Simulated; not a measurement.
## Run report: CdTe, field-gradient calculation

CdTe (6 atoms in the cell), computed with DFT, PBE, PAW with the program's default frozen-core files, scalar-relativistic, no spin polarisation.

The structure derives from a Materials Project entry. It belongs to a series of runs on one base structure; here: equal xy, yz and zx shear strains of -1 %, PAW files. Figures and captions count atoms from 1; the log counts them from 0 in places.

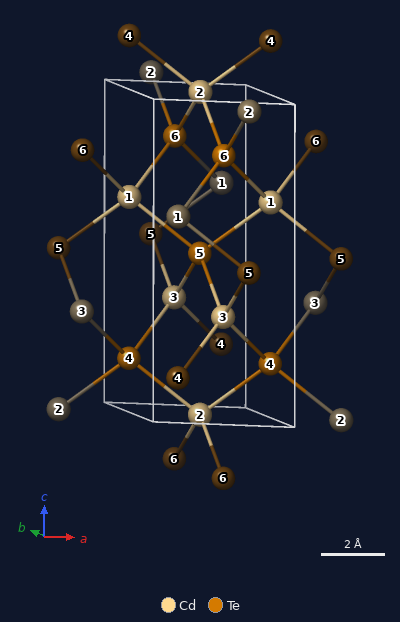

The structure (ball-and-stick view of the cell of the calculation, seen slightly off an axis; neighbours outside the cell are drawn fainter; atoms are numbered from 1 in the order of the input).

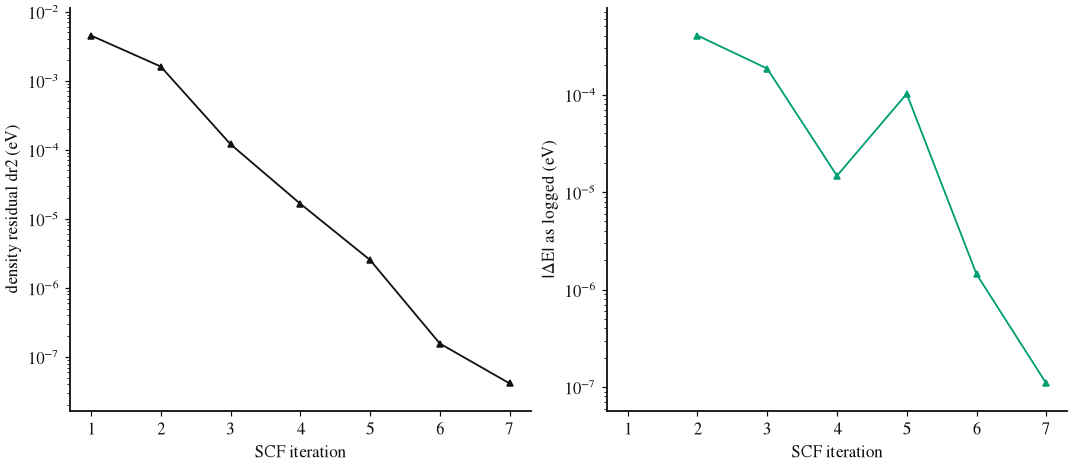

Convergence of the self-consistent field: density residual dr2 and size of the energy change against the SCF iteration. The residual falls at every step.

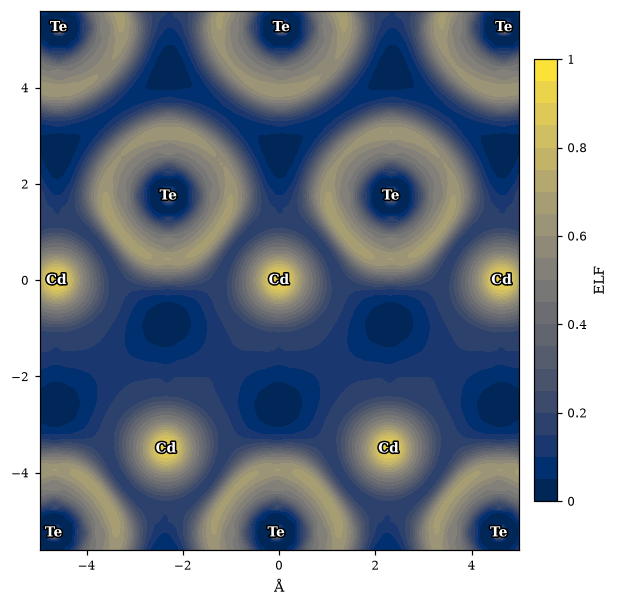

Electron localisation function on the (100) plane of the conventional cell. The section cuts through Cd and Te sites. Cd–Te (2.89 Å): the ELF peaks at about 0.65 in the valence shell of Te, 1.2 Å from its nucleus, and drops to about 0.15 between the two atoms. The strong features right at Cd lie inside the PAW spheres (semicore, d or f shells) and say nothing about bonding. The fields are those of the smooth PAW valence density.

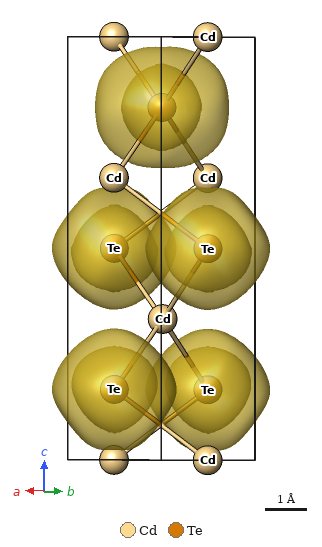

Isosurface of the ELF at 0.55 (yellow), seen along [110]. Core shells and regions of very low density are left out. Sticks mark near contacts. The outline is the cell set on symmetry axes. Values along the shortest contacts: Cd–Te (2.87 Å): the ELF peaks at about 0.65 in the valence shell of Te, 1.2 Å from its nucleus, and drops to about 0.15 between the two atoms. Cd–Te (2.91 Å): the ELF peaks at about 0.65 in the valence shell of Te, 1.2 Å from its nucleus, and drops to about 0.15 between the two atoms.

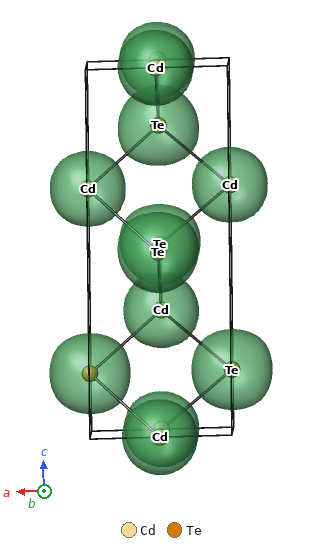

Isosurface of the valence electron density at 0.4 e/Å³ (green), seen at an oblique angle. Sticks mark near contacts. The outline is the cell set on symmetry axes. At this value the density breaks into separate islands; it holds about 85 % of the electrons treated as valence (semicore included). It is pinched off along the Cd–Te (2.87 Å) and Cd–Te (2.91 Å) contacts. On the grid the lowest density along these lines, outside the cores, is 0.31 e/Å³ (Cd–Te, 2.87 Å) and 0.29 e/Å³ (Cd–Te, 2.91 Å).

The input and output of the run follow.

The input
```yaml
crystal:
  lattice:
    - [4.6246684451, -0.0231233422, -0.0231233422]
    - [-2.3323596243, 4.0166420286, -0.0084637307]
    - [-0.05249988, -0.05249988, 10.499976]
  atoms:
    - { symbol: Cd, position: [0.0, 0.493627, 0.6666666667] }
    - { symbol: Cd, position: [0.506373, 0.506373, 0.0] }
    - { symbol: Cd, position: [0.493627, 0.0, 0.3333333333] }
    - { symbol: Te, position: [0.0, 0.497123, 0.1666666667] }
    - { symbol: Te, position: [0.502877, 0.502877, 0.5] }
    - { symbol: Te, position: [0.497123, 0.0, 0.8333333333] }
kpoints:
  mp_grid: { grid: [9, 9, 4] }
scf:
  occupations: { method: fermi_dirac, width: 0.03 }
hamiltonian:
  xc: pbe
  pseudopotentials: { kind: paw }
output:
  forces: true
  stress: true
  eigenvalues: true
  efg: { contact_densities: true }
  write_density: true
  write_potential: true
  elf: true
  volumetric_format: npy
```

Command:
```bash
dft run input.yaml --threads 2 --pin off --max-ram 6144MiB --backend cpu --events-out ev --progress --plain --runs-dir out
```

Output
```
Cd, Te: output.efg is read without spin–orbit coupling, which moves field gradients at and beside such atoms by some per cent and up to a factor of two; PAW files take it under magnetization.noncollinear and magnetization.spin_orbit
Engine: dft, x86_64-unknown-linux-gnu
Pseudopotentials: kind: paw
Pseudopotential: Cd, paw, valence charge 20, recommended cutoff 420 eV (normal), Cd.paw
Pseudopotential: Te, paw, valence charge 16, recommended cutoff 420 eV (normal), Te.paw
Functional definition: PBE
  parameter kappa = 0.804
  parameter beta = 0.06672455060314922
  exchange = pbe_x(kappa = kappa, mu = beta*pi^2/3)
  correlation = pbe_c(beta = beta)
Crystal: 6 atoms, lattice volume = 194.468 Å³
Basis set: ecut = 420 eV, 3799 PW (Γ), exchange–correlation on 64×64×144 points (8 copies of the dense FFT grid, shifted against one another)
Bands: 65, of which v1, the nominal top of the filled ones, is band 54 counted from 1 (53 counted from 0)
Symmetry: 1 space group operations
Space group: P1 (ITA 1), of the structure as read, at distance tolerance 5.8e-5 Å
k-points: 163 of 324 (time reversal used)
Non-local potential: Cd, projectors of the file, l = 0: 3, l = 1: 2, l = 2: 2, l = 3: 1
Non-local potential: Te, projectors of the file, l = 0: 2, l = 1: 2, l = 2: 2, l = 3: 2
PAW form: soft (Blöchl's): semilocal exchange-correlation on the pseudo side does not see the compensation charge
PAW one-centre angular grid: Cd, 590 points (default); XC on 64 Gauss nodes
PAW one-centre angular grid: Te, 590 points (default); XC on 64 Gauss nodes
Initial density: superposition of atomic densities (neutral atoms: chi_scale 0, normalization atom), corrected by the library's trained network
Initial wavefunctions: pseudopotential atomic-orbital guess
Functional: x = pbe(κ = 0.804, μ = 0.2195149727645171), c = pbe(β = 0.06672455060314922)
SCF iter   1: F=—  HF=-45705.369735 eV  |F-HF|=—  |Δ(HF+E_count)|=         —  Δρ=1.15e-3  dr2=4.50e-3  ethr=1.77e-3  ⟨swp⟩=7.2  Hψ=40730  notcnv=0  defer=99
preconditioner: auto → Resta (q_TF=auto, 2.474 Å⁻¹)  ε∞=4.2  [insulator: Δε(μ)=0.903 eV  Ē_g=10.952 eV  σ=0.030 eV  W_gap=0.78  n_scr=50 (ndim 8)  ℏωp=19.6 eV  f_vac=0.061  D(μ)=0.18/eV (n_scr^D=0)  ε∞_Penn≈4.2]
SCF iter   2: F=—  HF=-45705.370139 eV  |F-HF|=—  |Δ(HF+E_count)|=   4.04e-4  Δρ=7.10e-4  dr2=1.60e-3  ethr=4.17e-6  ⟨swp⟩=2.6  Hψ=18907  notcnv=0  defer=608
SCF iter   3: F=—  HF=-45705.370324 eV  |F-HF|=—  |Δ(HF+E_count)|=   1.85e-4  Δρ=2.93e-4  dr2=1.20e-4  ethr=1.48e-6  ⟨swp⟩=2.0  Hψ=14315  notcnv=0  defer=608
SCF iter   4: F=—  HF=-45705.370309 eV  |F-HF|=—  |Δ(HF+E_count)|=   1.47e-5  Δρ=9.16e-5  dr2=1.65e-5  ethr=1.11e-7  ⟨swp⟩=2.0  Hψ=17264  notcnv=0  defer=608
SCF iter   5: F=—  HF=-45705.370411 eV  |F-HF|=—  |Δ(HF+E_count)|=   1.02e-4  Δρ=3.03e-5  dr2=2.53e-6  ethr=1.53e-8  ⟨swp⟩=2.0  Hψ=14330  notcnv=0  defer=608
SCF iter   6: F=—  HF=-45705.370412 eV  |F-HF|=—  |Δ(HF+E_count)|=   1.44e-6  Δρ=7.68e-6  dr2=1.56e-7  ethr=2.34e-9  ⟨swp⟩=2.0  Hψ=14315  notcnv=0  defer=608
SCF iter   7: F=-45705.370413 eV  HF=-45705.370413 eV  |F-HF|=1.08e-8  |Δ(HF+E_count)|=   1.09e-7  Δρ=3.84e-6  dr2=4.13e-8  ethr=9.26e-11  ⟨swp⟩=14.7  Hψ=74301  notcnv=0
SCF 1 converged in 7 iterations: F = -45705.370413 eV  dr2 = 4.13e-8
  greatest PAW one-centre occupation: 1.000 electrons in one spin orbital (limit 2), on the Cd atom at site 0 (counted from 0), in its partial waves of l = 0
SCF converged after 7 iterations
Free energy (F): -45705.370413 eV
Harris-Foulkes:  -45705.370413 eV  (|F-HF|=1.08e-8)
Internal energy: -45705.369838 eV  (E = F + TS)
E sigma→0 (E₀):  -45705.370126 eV
Entropy (-TS):   -0.000574 eV (-0.096 meV/atom)
Fermi energy:    8.245166 eV
--- Per-component energies (eV) ---
  E_band       = -2299.831192
  E_kinetic    = 2053.545408
  E_local      = -15242.941216  (includes V_loc(G=0)·N_el)
  E_nonlocal   = -830.214796
  E_hartree    = 7728.735348
  E_xc         = -901.178973
  E_vxc        = -974.737704  (∫ρ·V_xc dr)
  E_paw        = -26238.197670  (= ΣΔE_a)
  E_vpaw       = -2762.960715  (= ΣTr[D̂ρ^β])
  E_aug_tail   = -0.000490  (compensation charges beyond the density's cutoff)
  E_ewald      = -12275.117449
  E_smearing   = -0.000574  (= −TS)
  E_closure    = -0.000000  (closes the sum)
  Σ components = -45705.370413   (vs F -45705.370413, Δ=0.00e0)
--- Forces (eV/Å), atoms counted from 1 ---
  atom   1  Cd    -0.00830166    -0.02727990    -0.02554426
  atom   2  Cd    -0.06318868     0.02913368    -0.02382801
  atom   3  Cd     0.01718933     0.05529191     0.04950790
  atom   4  Te     0.02348559    -0.05507294    -0.02435884
  atom   5  Te    -0.02053152    -0.01273505    -0.01830619
  atom   6  Te     0.05134806     0.01066094     0.04252920
  max |Σ_I F_I| component: 1.35e-6 eV/Å
--- Stress (GPa, compression-positive) ---
       -0.168816       0.216384       0.267108
        0.216384      -0.152162       0.272636
        0.267108       0.272636      -0.192174
  P = ⅓ Tr σ = -0.1711 GPa (-1.711 kbar)
--- PAW observables at the nuclei: V_zz in 10²¹ V/m², potentials from the cell's mean, atoms counted from 1 ---
  atom   1  Cd V_zz =    +6.783424   η = 0.4786   by run symmetry: allowed
            electrostatic potential = -7705.000300 V   contact ρ = 1035921.813327 e/Å³
  atom   2  Cd V_zz =    +6.991248   η = 0.5382   by run symmetry: allowed
            electrostatic potential = -7704.979382 V   contact ρ = 1035921.679237 e/Å³
  atom   3  Cd V_zz =    +6.919619   η = 0.5896   by run symmetry: allowed
            electrostatic potential = -7704.989688 V   contact ρ = 1035921.836399 e/Å³
  atom   4  Te V_zz =   -13.442228   η = 0.6159   by run symmetry: allowed
            electrostatic potential = -8647.123971 V   contact ρ = 1468727.266456 e/Å³
  atom   5  Te V_zz =   -14.243387   η = 0.6500   by run symmetry: allowed
            electrostatic potential = -8647.144560 V   contact ρ = 1468727.422985 e/Å³
  atom   6  Te V_zz =   -13.871766   η = 0.6285   by run symmetry: allowed
            electrostatic potential = -8647.133915 V   contact ρ = 1468727.331839 e/Å³
--- Band table (eV; the first three rows and the last of 163) ---
  k-point 0: bands = ["-94.0717", "-94.0635", "-94.0544", "-55.1465", "-55.1376", "-55.1295", "-55.1277", "-55.1268", "-55.1213", "-55.1193", "-55.1130", "-55.1101", "-27.9634", "-27.9574", "-27.9520", "-27.9466", "-27.9401", "-27.9350", "-27.9251", "-27.9128", "-27.9058", "-27.9006", "-27.8981", "-27.8936", "-27.8858", "-27.8805", "-27.8728", "-3.0638", "-2.4848", "-2.4652", "-0.2159", "-0.2081", "-0.0769", "-0.0669", "-0.0564", "-0.0188", "-0.0121", "0.0113", "0.0205", "0.0218", "0.0322", "0.0385", "0.0844", "0.1796", "0.1819", "4.3849", "4.4115", "6.4239", "7.6348", "7.6634", "7.6667", "7.6974", "7.8425", "8.1649", "8.2145", "10.6379", "10.6935", "12.2293", "12.2453", "13.0239", "13.0691", "14.1858", "14.4119", "14.5839", "14.6411"]
  k-point 1: bands = ["-94.0717", "-94.0635", "-94.0544", "-55.1465", "-55.1376", "-55.1295", "-55.1277", "-55.1268", "-55.1213", "-55.1193", "-55.1130", "-55.1101", "-27.9634", "-27.9574", "-27.9520", "-27.9466", "-27.9402", "-27.9350", "-27.9251", "-27.9128", "-27.9058", "-27.9006", "-27.8981", "-27.8936", "-27.8858", "-27.8805", "-27.8728", "-3.0169", "-2.6879", "-2.3059", "-0.2549", "-0.1510", "-0.0802", "-0.0722", "-0.0543", "-0.0374", "-0.0095", "0.0062", "0.0130", "0.0231", "0.0240", "0.0563", "0.0898", "0.1350", "0.2406", "3.8205", "5.2174", "6.5200", "7.1834", "7.2034", "7.6427", "7.7172", "7.8223", "8.0499", "9.1165", "10.3994", "10.7840", "11.8233", "12.8304", "12.8810", "13.5889", "13.7095", "14.1509", "14.3447", "14.5454"]
  k-point 2: bands = ["-94.0717", "-94.0635", "-94.0544", "-55.1465", "-55.1376", "-55.1295", "-55.1277", "-55.1268", "-55.1213", "-55.1194", "-55.1130", "-55.1101", "-27.9634", "-27.9574", "-27.9520", "-27.9466", "-27.9402", "-27.9350", "-27.9251", "-27.9128", "-27.9058", "-27.9006", "-27.8981", "-27.8937", "-27.8858", "-27.8805", "-27.8728", "-2.8947", "-2.8718", "-2.2410", "-0.2701", "-0.0895", "-0.0891", "-0.0809", "-0.0675", "-0.0618", "-0.0050", "-0.0000", "0.0123", "0.0202", "0.0250", "0.0640", "0.1034", "0.1093", "0.2722", "3.6068", "6.1624", "6.1823", "6.7950", "6.7956", "7.6441", "7.7604", "7.7774", "8.2054", "9.8733", "9.8944", "10.8209", "11.6741", "13.0151", "13.1226", "13.6153", "13.6514", "14.2860", "14.3047", "14.4792"]
  k-point 162: bands = ["-94.0717", "-94.0635", "-94.0544", "-55.1466", "-55.1376", "-55.1295", "-55.1277", "-55.1269", "-55.1213", "-55.1194", "-55.1130", "-55.1102", "-27.9636", "-27.9571", "-27.9521", "-27.9464", "-27.9403", "-27.9347", "-27.9246", "-27.9127", "-27.9058", "-27.9003", "-27.8981", "-27.8938", "-27.8854", "-27.8806", "-27.8724", "-2.5620", "-2.4364", "-2.3495", "-0.1583", "-0.1145", "-0.0945", "-0.0402", "-0.0203", "-0.0056", "0.0104", "0.0249", "0.0397", "0.0476", "0.0672", "0.0769", "0.2204", "0.3505", "0.5187", "3.7629", "4.1417", "4.8768", "5.6506", "6.1221", "6.5481", "6.8504", "7.1425", "7.3519", "9.9515", "10.3968", "10.8357", "11.5957", "12.0757", "12.9362", "13.1600", "14.1062", "14.6169", "14.9004", "15.2792"]
```

File rho_z.tsv
```
# z_ang	rho[e/angstrom^3]
# format = dft-planar-average/11
# lattice	4.624668445	-0.023123342	-0.023123342
# lattice	-2.332359624	4.016642029	-0.008463731
# lattice	-0.052499880	-0.052499880	10.499976000
# sites	6
# site	48	-1.186315604	1.947723035	6.995806074
# site	48	1.160763295	2.022210038	-0.015994841
# site	48	2.265361251	-0.028914266	3.488577694
# site	52	-1.168219594	1.988015155	1.745788485
# site	52	1.126499443	1.981998756	5.234103588
# site	52	2.255279151	-0.055245045	8.738484854
0.000000	1.146984e0
0.145837	1.057849e0
0.291673	8.346420e-1
0.437510	5.767453e-1
0.583347	3.718815e-1
0.729183	2.554466e-1
0.875020	2.138791e-1
1.020857	2.264985e-1
1.166693	3.003072e-1
1.312530	4.424337e-1
1.458366	6.215871e-1
1.604203	7.730822e-1
1.750040	8.325299e-1
1.895876	7.730837e-1
2.041713	6.215850e-1
2.187550	4.424265e-1
2.333386	3.003043e-1
2.479223	2.265132e-1
2.625060	2.139118e-1
2.770896	2.554826e-1
2.916733	3.719089e-1
3.062570	5.767675e-1
3.208406	8.346672e-1
3.354243	1.057875e0
3.500079	1.147003e0
3.645916	1.057851e0
3.791753	8.346507e-1
3.937589	5.767736e-1
4.083426	3.719135e-1
4.229263	2.554619e-1
4.375099	2.138766e-1
4.520936	2.264930e-1
4.666773	3.003144e-1
4.812609	4.424624e-1
4.958446	6.216389e-1
5.104283	7.731518e-1
5.250119	8.326065e-1
5.395956	7.731544e-1
5.541793	6.216398e-1
5.687629	4.424604e-1
5.833466	3.003168e-1
5.979302	2.265101e-1
6.125139	2.139082e-1
6.270976	2.554956e-1
6.416812	3.719403e-1
6.562649	5.767971e-1
6.708486	8.346775e-1
6.854322	1.057878e0
7.000159	1.147024e0
7.145996	1.057892e0
7.291832	8.346873e-1
7.437669	5.767954e-1
7.583506	3.719391e-1
7.729342	2.555064e-1
7.875179	2.139251e-1
8.021016	2.265181e-1
8.166852	3.003088e-1
8.312689	4.424396e-1
8.458525	6.216107e-1
8.604362	7.731187e-1
8.750199	8.325668e-1
8.896035	7.731146e-1
9.041872	6.216118e-1
9.187709	4.424489e-1
9.333545	3.003093e-1
9.479382	2.264864e-1
9.625219	2.138609e-1
9.771055	2.554369e-1
9.916892	3.718851e-1
10.062729	5.767499e-1
10.208565	8.346353e-1
10.354402	1.057838e0
```

Summary

| quantity | value |
| --- | --- |
| outcome | converged |
| space group (tolerance 0.01 Å) | P1 (1) |
| electrons treated | 108 |
| free energy | −45705.3704 eV |
| Fermi energy | 8.245 eV |
| pressure | −0.17 GPa |
| field gradient V_zz (10²¹ V/m²) | Cd 6.78, Cd 6.99, Cd 6.92, Te −13.44, Te −14.24, Te −13.87 |
| largest force (length of the vector) | 0.076 eV/Å |
| hardware | 2 threads of Intel Xeon @ 2.90GHz (Ice Lake), 64 GiB of memory available, shared host |
| wall time | 83 s (CPU time 2.7 min) |
| peak memory | 1.5 GiB |

Notes

The program warns: the field gradients leave out spin–orbit coupling.
